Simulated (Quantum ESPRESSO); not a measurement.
# Electron bands of BN

BN in the hexagonal space group P6₃mc, with a = 2.536 Å and c = 4.199 Å. The bands below were computed with PBE in Quantum ESPRESSO (a plane-wave cutoff of 980 eV). Dots are the computed points. Zero is the top of the valence band.

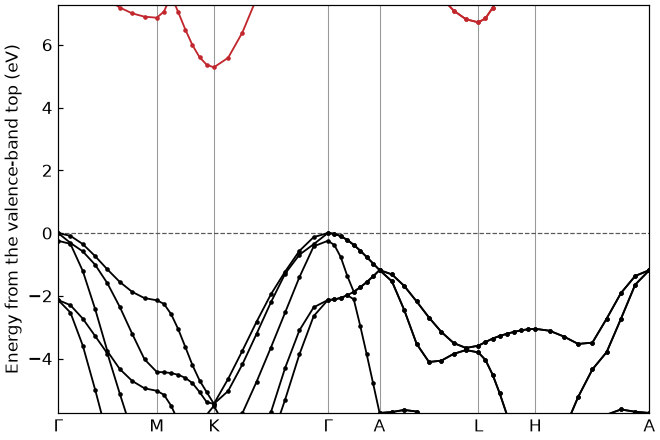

Along this path the valence-band top lies at Γ and the conduction-band bottom at K. That makes an indirect gap of 5.28 eV. Vertical transitions start at 8.41 eV, between Γ and M (about 25 % of the way from Γ). Gaps from PBE tend to fall short of measured ones, often by a third or more.

| point | highest filled (eV) | lowest empty (eV) | difference (eV) |
| --- | --- | --- | --- |
| Γ | 0.00 | 8.50 | 8.50 |
| M | −2.14 | 6.86 | 9.01 |
| K | −5.44 | 5.28 | 10.72 |
| A | −1.18 | 9.68 | 10.86 |
| L | −3.59 | 6.71 | 10.31 |
| H | −3.05 | 9.46 | 12.52 |

Some of these levels lie outside the frame of the plot.

Measured cost of this study's runs, whether or not they are used above (Quantum ESPRESSO's pw.x, PBE, BN, 4 atoms, cutoff 72 Ry), all on 4 MPI ranks of Arm Neoverse V1, shared host:

| run | k-mesh | wall time |
| --- | --- | --- |
| SCF | 9×9×6 | 6.6 s |
| bands at fixed density | – | 2.8 s |

Each time is that of one step. Some steps read the files of earlier runs, which need not all be listed here.

[This study's Quantum ESPRESSO runs used version 7.5.]
